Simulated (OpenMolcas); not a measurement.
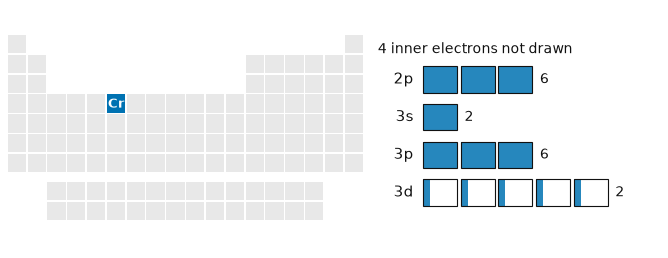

Left, the place of chromium in the periodic table; right, the outer shells of the leading configuration of the lowest level: a box for each of the 2l + 1 orbitals, shaded by the share of the shell that is filled, with the electron count at the right.

**Multiconfigurational calculation for Cr⁴⁺**

- system: Cr⁴⁺, among 5 point charges of −2 e at 1.92 Å, square pyramid (C4v), axial distortion 0.88, whose field is part of the energies.
- method: state-averaged CASSCF, active space 2 electrons in the shell 3d, basis ANO-RCC-VDZP, DKH2 scalar Hamiltonian, spin-orbit coupling by RASSI with atomic mean-field integrals (OpenMolcas)

Summary:

```
                                 quantity                                                                  value
                                  outcome                                                              converged
      energy of the lowest spin-free term                                                    −1057.36337 hartree
    energy of the lowest spin-orbit level                                                    −1057.36435 hartree
largest spread among components of a term                                                               0.0 cm⁻¹
                                 hardware  1 thread of AMD EPYC (Zen 5), 24 GiB of memory available, shared host
                                wall time                                                                    3 s
                              peak memory                                                               0.35 GiB
```

Remarks:

Without dynamic correlation the splittings between terms come out too large, often by 20 to 50 %. Limits: point charges lack covalency, field too small at true ligand charges.

Input file:
```
&GATEWAY
Coord
1

Cr 0.0 0.0 0.0
Basis=ANO-RCC-VDZP
Group=NoSym
NoMove
AngMom=0.0 0.0 0.0
AMFI
XField
5 Angstrom 0
1.920000 0.000000 0.000000 -2.000000
0.000000 1.920000 0.000000 -2.000000
-1.920000 0.000000 0.000000 -2.000000
0.000000 -1.920000 0.000000 -2.000000
0.000000 0.000000 1.689600 -2.000000
&SEWARD
&RASSCF
FileOrb=start.orb
Symmetry=1
Spin=3
nActEl=2 0 0
Inactive=9
Ras2=5
CIRoot=10 10 1
SDav=10
CIMx=300
Iter=120 100
PrWF=0.3
OrbListing=Nothing
MaxOrb=0
>>> COPY $Project.JobIph JOB001
&RASSCF
FileOrb=start.orb
Symmetry=1
Spin=1
nActEl=2 0 0
Inactive=9
Ras2=5
CIRoot=15 15 1
SDav=15
CIMx=300
Iter=120 100
PrWF=0.3
OrbListing=Nothing
MaxOrb=0
>>> COPY $Project.JobIph JOB002
&RASSI
NrOfJobIphs=2 10 15
1 2 3 4 5 6 7 8 9 10
1 2 3 4 5 6 7 8 9 10 11 12 13 14 15
IphNames
JOB001
JOB002
EJob
SpinOrbit
DIPRint=1.0
SOCoupling=1000.0
Subsets=2
Property=9
'ANGMOM' 1 'ANGMOM' 2 'ANGMOM' 3 'MLTPL  1' 1 'MLTPL  1' 2 'MLTPL  1' 3
'AMFI' 1 'AMFI' 2 'AMFI' 3
SOProperty=3
'ANGMOM' 1 'ANGMOM' 2 'ANGMOM' 3
```

The file start.orb holds starting orbitals from an earlier step. A driver script formed the levels outside the program, from RASSI's spin-orbit matrix and the active-space energies, averaged over the components of each term or state.

Command:
```bash
OMP_NUM_THREADS=1 MOLCAS_MEM=1689 MOLCAS_PROJECT=a pymolcas a.inp > a.log  # once for each step of the input, in one work folder
```

The program's output (extracts):
```
--- SEWARD ---
Basis set label: CR.ANO-RCC...5S4P2D1F.

      Electronic valence basis set:
      ------------------
      Associated Effective Charge  24.000000 au
      Associated Actual Charge     24.000000 au
      Nuclear Model: Point charge

      Shell  nPrim  nBasis  Cartesian Spherical Contaminant
         s      21       5        X
         p      15       4        X
         d      10       2                 X
         f       6       1                 X
                  Relativistic Douglas-Kroll-Hess integrals:
                    - DKH order of Hamiltonian: 2
                    - DKH order of Properties : 0
                  Atomic mean-field integrals
--- RASSCF ---
Wave function specifications:
      -----------------------------

      Number of closed shell electrons          18
      Number of electrons in active shells       2
      Max number of holes in RAS1 space          0
      Max nr of electrons in RAS3 space          0
      Number of inactive orbitals                9
      Number of active orbitals                  5
      Number of secondary orbitals              20
      Spin quantum number                      1.0
      State symmetry                             1
Orbital specifications:
      -----------------------

      Symmetry species                           1
                                                 a
      Frozen orbitals                            0
      Inactive orbitals                          9
      Active orbitals                            5
      RAS1 orbitals                              0
      RAS2 orbitals                              5
      RAS3 orbitals                              0
      Secondary orbitals                        20
      Deleted orbitals                           0
      Number of basis functions                 34
      Number of CSFs                            10
      Number of root(s) required                10
      Iter CI   SX   CI       RASSCF       Energy    max ROT     max BLB   max BLB  Level Ln srch  Step   QN
          iter iter root      energy       change     param      element    value   shift minimum  type update
 Nr of preliminary CI iterations:   1
      Total energies have been shifted. Add                -1000.00 au
        1   1    9    0   -56.85973012    0.00E+00   3.00E-01*   7  20 1 -6.00E-01*  0.00   0.00    SX    NO
        2   1    9    0   -57.30968094   -4.50E-01*  7.67E-02    9  22 1  1.74E-01*  0.15   0.00    SX    NO
        3   1    9    0   -57.32138407   -1.17E-02* -9.42E-02    7  20 1 -2.72E-02*  0.07   0.00    SX    NO
        4   1    9    0   -57.32184200   -4.58E-04*  1.17E-01*   9  22 1  1.78E-02*  0.11   0.00    SX    NO
        5   1    8    0   -57.32110346    7.39E-04*  7.49E-02   12  19 1 -1.43E-02*  0.08   0.45    SX   YES
        6   1    7    0   -57.32322164   -2.12E-03*  1.15E-02   12  15 1 -2.54E-03*  0.10   0.87    QN   YES
        7   1    7    0   -57.32327064   -4.90E-05* -1.37E-03    9  22 1  6.13E-04*  0.10   0.91    QN   YES
        8   1    7    0   -57.32327148   -8.41E-07* -1.97E-04    7  20 1 -1.30E-04*  0.10   0.88    QN   YES
        9   1    6    0   -57.32327152   -4.30E-08*  5.98E-05    9  12 1  1.56E-05   0.10   0.86    QN   YES
       10   1    5    0   -57.32327153   -2.01E-09  -3.01E-06    9  12 1  5.67E-06   0.10   0.97    QN   YES
      Convergence after 10 iterations
       11   1    5    0   -57.32327153   -3.48E-11  -3.01E-06    9  12 1  1.61E-06   0.10   0.97    QN   YES
      Natural orbitals and occupation numbers for root  1
      sym 1:  -0.000000   0.903185   0.096815   0.903185   0.096815
      Natural orbitals and occupation numbers for root  2
      sym 1:   0.842098   0.000000   0.157902   0.842098   0.157902
      Natural orbitals and occupation numbers for root  3
      sym 1:   0.842098   0.157902  -0.000000   0.842098   0.157902
::    RASSCF root number  1 Total energy:  -1057.36336677
::    RASSCF root number  2 Total energy:  -1057.35806124
::    RASSCF root number  3 Total energy:  -1057.35806124
::    RASSCF root number  4 Total energy:  -1057.34851639
::    RASSCF root number  5 Total energy:  -1057.34468359
::    RASSCF root number  6 Total energy:  -1057.34468359
::    RASSCF root number  7 Total energy:  -1057.33124751
::    RASSCF root number  8 Total energy:  -1057.26896960
::    RASSCF root number  9 Total energy:  -1057.26896960
::    RASSCF root number 10 Total energy:  -1057.24615573
--- RASSCF ---
Wave function specifications:
      -----------------------------

      Number of closed shell electrons          18
      Number of electrons in active shells       2
      Max number of holes in RAS1 space          0
      Max nr of electrons in RAS3 space          0
      Number of inactive orbitals                9
      Number of active orbitals                  5
      Number of secondary orbitals              20
      Spin quantum number                      0.0
      State symmetry                             1
Orbital specifications:
      -----------------------

      Symmetry species                           1
                                                 a
      Frozen orbitals                            0
      Inactive orbitals                          9
      Active orbitals                            5
      RAS1 orbitals                              0
      RAS2 orbitals                              5
      RAS3 orbitals                              0
      Secondary orbitals                        20
      Deleted orbitals                           0
      Number of basis functions                 34
      Number of CSFs                            15
      Number of root(s) required                15
      Iter CI   SX   CI       RASSCF       Energy    max ROT     max BLB   max BLB  Level Ln srch  Step   QN
          iter iter root      energy       change     param      element    value   shift minimum  type update
 Nr of preliminary CI iterations:   1
      Total energies have been shifted. Add                -1000.00 au
        1   1   10    0   -57.23894037    0.00E+00   2.43E-02   10  23 1 -7.92E-03*  0.09   0.00    SX    NO
        2   1   10    0   -57.23949458   -5.54E-04*  2.70E-02    7  22 1 -1.03E-02*  0.07   0.00    SX    NO
        3   1   10    0   -57.23951564   -2.11E-05*  3.00E-02    7  22 1  4.81E-03*  0.08   0.00    SX    NO
        4   1    9    0   -57.23949748    1.82E-05*  3.23E-02    7  22 1 -3.75E-03*  0.07   0.00    SX    NO
        5   1    9    0   -57.23947785    1.96E-05*  2.25E-02    7  22 1  3.39E-03*  0.08   0.48    SX   YES
        6   1    9    0   -57.23962911   -1.51E-04*  5.62E-03   12  15 1  1.15E-03*  0.08   0.74    QN   YES
        7   1    6    0   -57.23965000   -2.09E-05*  2.06E-04    8  20 1 -4.74E-05   0.08   1.03    QN   YES
        8   1    6    0   -57.23965002   -2.65E-08* -1.56E-05    7  22 1  1.90E-05   0.08   0.94    QN   YES
        9   1    5    0   -57.23965002   -4.61E-10   6.51E-06    8  20 1 -3.78E-06   0.08   0.78    QN   YES
      Convergence after  9 iterations
       10   1    5    0   -57.23965002   -4.43E-11   6.51E-06    9  21 1 -1.22E-07   0.08   0.78    QN   YES
      Natural orbitals and occupation numbers for root  1
      sym 1:   0.308168  -0.000000   0.308168   0.691832   0.691832
      Natural orbitals and occupation numbers for root  2
      sym 1:  -0.000000   0.167189   0.167189   0.832811   0.832811
      Natural orbitals and occupation numbers for root  3
      sym 1:   0.556373  -0.000000   0.443627   0.556373   0.443627
::    RASSCF root number  1 Total energy:  -1057.28812612
::    RASSCF root number  2 Total energy:  -1057.28395456
::    RASSCF root number  3 Total energy:  -1057.28047767
::    RASSCF root number  4 Total energy:  -1057.28047767
::    RASSCF root number  5 Total energy:  -1057.27328448
::    RASSCF root number  6 Total energy:  -1057.24911201
::    RASSCF root number  7 Total energy:  -1057.24893106
::    RASSCF root number  8 Total energy:  -1057.24893106
::    RASSCF root number  9 Total energy:  -1057.24646798
::    RASSCF root number 10 Total energy:  -1057.23323118
::    RASSCF root number 11 Total energy:  -1057.23323118
::    RASSCF root number 12 Total energy:  -1057.23207973
::    RASSCF root number 13 Total energy:  -1057.21403315
::    RASSCF root number 14 Total energy:  -1057.21232544
::    RASSCF root number 15 Total energy:  -1057.07008706
--- RASSI ---
SPIN-FREE ENERGIES:
  (Shifted by EMIN (a.u.) =      -1057.3633667710)

 SF State       Relative EMIN(au)   Rel lowest level(eV)    D:o, cm**(-1)      L_eff

     1             0.0000000000        0.0000000000              0.0000         3.0
     2             0.0053055352        0.1443709675           1164.4304         3.0
     3             0.0053055352        0.1443709675           1164.4304         3.0
     4             0.0148503794        0.4040994101           3259.2815         3.0
     5             0.0186831810        0.5083952551           4100.4843         3.0
     6             0.0186831810        0.5083952551           4100.4843         3.0
     7             0.0321192644        0.8740097103           7049.3637         3.0
    11             0.0752406518        2.0474024366          16513.4143         2.2
    12             0.0794122103        2.1609163276          17428.9656         2.5
    13             0.0828891013        2.2555273507          18192.0549         2.1
    14             0.0828891013        2.2555273507          18192.0549         2.1
    15             0.0900822948        2.4512641189          19770.7785         2.1
     8             0.0943971694        2.5686778376          20717.7840         1.0
     9             0.0943971694        2.5686778376          20717.7840         1.0
    16             0.1142547620        3.1090304582          25076.0218         4.0
    17             0.1144357098        3.1139543009          25115.7352         4.0
    18             0.1144357098        3.1139543009          25115.7352         4.0
    19             0.1168987919        3.1809781787          25656.3193         3.9
    10             0.1172110393        3.1894748629          25724.8496         1.1
    20             0.1301355919        3.5411698549          28561.4611         3.9
    21             0.1301355919        3.5411698549          28561.4611         3.9
    22             0.1312870379        3.5725022980          28814.1743         3.7
    23             0.1493336245        4.0635749353          32774.9422         4.0
    24             0.1510413274        4.1100438984          33149.7396         3.9
    25             0.2932797079        7.9805474109          64367.4558         0.3
     Dipole printing threshold changed to   1.00000000E+00

++ Dipole transition strengths (spin-free states):
   -----------------------------------------------
     for osc. strength at least  1.00000000E+00

  ( Max oscillator strength is only    2.2263335301540016E-005 )
--
Eigenvalues of complex Hamiltonian:
   -----------------------------------
  (Shifted by EMIN (a.u.) =      -1057.3633667710)

 SO State       Relative EMIN(au)   Rel lowest level(eV)    D:o, cm**(-1)     J-value

     1            -0.0009821091        0.0000000000              0.0000         2.6
     2            -0.0005170781        0.0126541376            102.0625         2.7
     3            -0.0005170781        0.0126541376            102.0625         2.7
     4             0.0043996219        0.1464443600           1181.1534         2.1
     5             0.0049034709        0.1601547886           1291.7355         2.5
     6             0.0053703931        0.1728603899           1394.2131         2.7
     7             0.0054389451        0.1747257853           1409.2585         2.9
     8             0.0054389451        0.1747257853           1409.2585         2.9
     9             0.0061978623        0.1953769753           1575.8216         3.3
    10             0.0149454495        0.4334109475           3495.6950         2.8
    11             0.0149454495        0.4334109475           3495.6950         2.8
    12             0.0152944215        0.4429069600           3572.2855         3.0
    13             0.0171083048        0.4922652391           3970.3869         2.0
    14             0.0175070002        0.5031142942           4057.8904         2.3
    15             0.0185697296        0.5320326351           4291.1326         2.2
    16             0.0185697296        0.5320326351           4291.1326         2.2
    17             0.0201478439        0.5749753121           4637.4886         1.9
    18             0.0202176588        0.5768750726           4652.8112         2.1
    19             0.0323929263        0.9081809771           7324.9736         2.7
    20             0.0323929263        0.9081809771           7324.9736         2.7
    21             0.0324088706        0.9086148436           7328.4729         2.9
    22             0.0751648735        2.0720649531          16712.3309         1.3
    23             0.0792006306        2.1818834988          17598.0772         1.7
    24             0.0826912267        2.2768674590          18364.1745         1.9
    25             0.0826912267        2.2768674590          18364.1745         1.9
    26             0.0895818043        2.4643696262          19876.4815         1.9
    27             0.0936351452        2.5746666510          20766.0870         1.0
    28             0.0939624456        2.5835729499          20837.9211         1.0
    29             0.0945851213        2.6005168170          20974.5826         1.3
    30             0.0945851213        2.6005168170          20974.5826         1.3
    31             0.0953277690        2.6207252917          21137.5750         1.0
    32             0.0954071723        2.6228859657          21155.0020         1.1
    33             0.1142738190        3.1362735763          25295.7523         4.0
    34             0.1144433007        3.1408854086          25332.9493         3.8
    35             0.1144433007        3.1408854086          25332.9493         3.8
    36             0.1169462166        3.2089932194          25882.2758         3.4
    37             0.1173063696        3.2187934828          25961.3203         1.4
    38             0.1173063696        3.2187934828          25961.3203         1.4
    39             0.1173694053        3.2205087704          25975.1550         1.7
    40             0.1301709810        3.5688573923          28784.7761         2.9
    41             0.1301709810        3.5688573923          28784.7761         2.9
Weights of the five most important spin-orbit-free states for each spin-orbit state.

 SO State  Total energy (au)           Spin-free states, spin, and weights
 -------------------------------------------------------------------------------------------------------
    1        -0.000982       1 1.0  0.8754    2 1.0  0.0579    3 1.0  0.0579    6 1.0  0.0042    5 1.0  0.0042
    2        -0.000517       1 1.0  0.9245    2 1.0  0.0669    3 1.0  0.0044    5 1.0  0.0029    4 1.0  0.0008
    3        -0.000517       1 1.0  0.9245    3 1.0  0.0669    2 1.0  0.0044    6 1.0  0.0029    4 1.0  0.0008
    4         0.004400       3 1.0  0.4717    2 1.0  0.4717    4 1.0  0.0431    5 1.0  0.0064    6 1.0  0.0064
    5         0.004903       3 1.0  0.4932    2 1.0  0.4932    5 1.0  0.0066    6 1.0  0.0066    7 1.0  0.0002
    6         0.005370       3 1.0  0.4952    2 1.0  0.4952    6 1.0  0.0048    5 1.0  0.0048   23 0.0  0.0000
    7         0.005439       3 1.0  0.9007    1 1.0  0.0717    4 1.0  0.0263    7 1.0  0.0007    6 1.0  0.0003
    8         0.005439       2 1.0  0.9007    1 1.0  0.0717    4 1.0  0.0263    7 1.0  0.0007    5 1.0  0.0003
    9         0.006198       2 1.0  0.4379    3 1.0  0.4379    1 1.0  0.1201    6 1.0  0.0019    5 1.0  0.0019
   10         0.014945       4 1.0  0.9641    3 1.0  0.0138    2 1.0  0.0138    7 1.0  0.0075    1 1.0  0.0002
   11         0.014945       4 1.0  0.9641    2 1.0  0.0138    3 1.0  0.0138    7 1.0  0.0075    1 1.0  0.0002
   12         0.015294       4 1.0  0.9552    3 1.0  0.0203    2 1.0  0.0203    6 1.0  0.0020    5 1.0  0.0020
```

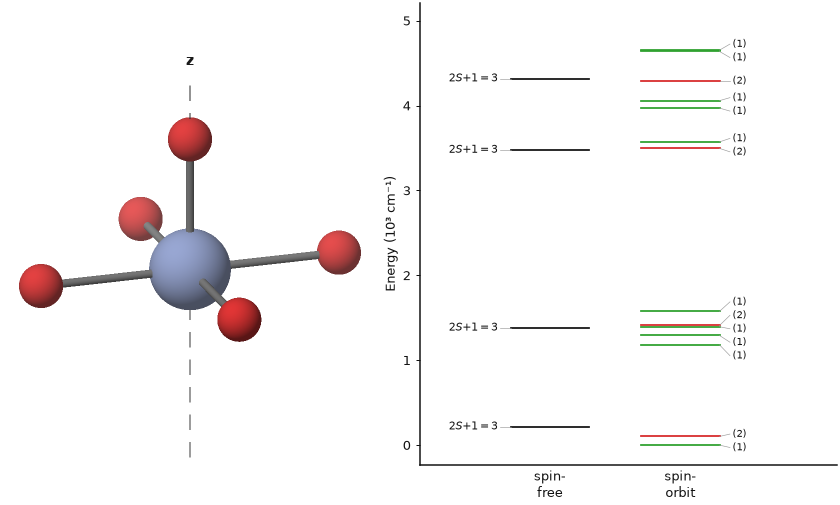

Cr⁴⁺ (3d²) among 5 point charges of −2 e at 1.92 Å, arranged as: square pyramid (C4v), axial distortion 0.88, with its levels. Labels give the representation in O, Td, D4 or D3 as the site allows (double group for half-integer spin) where it could be assigned and, in brackets, the degeneracy; spin-free states, where drawn, share the zero of the spin-orbit levels. The ground level is non-degenerate, 100 % from states of spin multiplicity 3. The next level lies at 102 cm⁻¹.
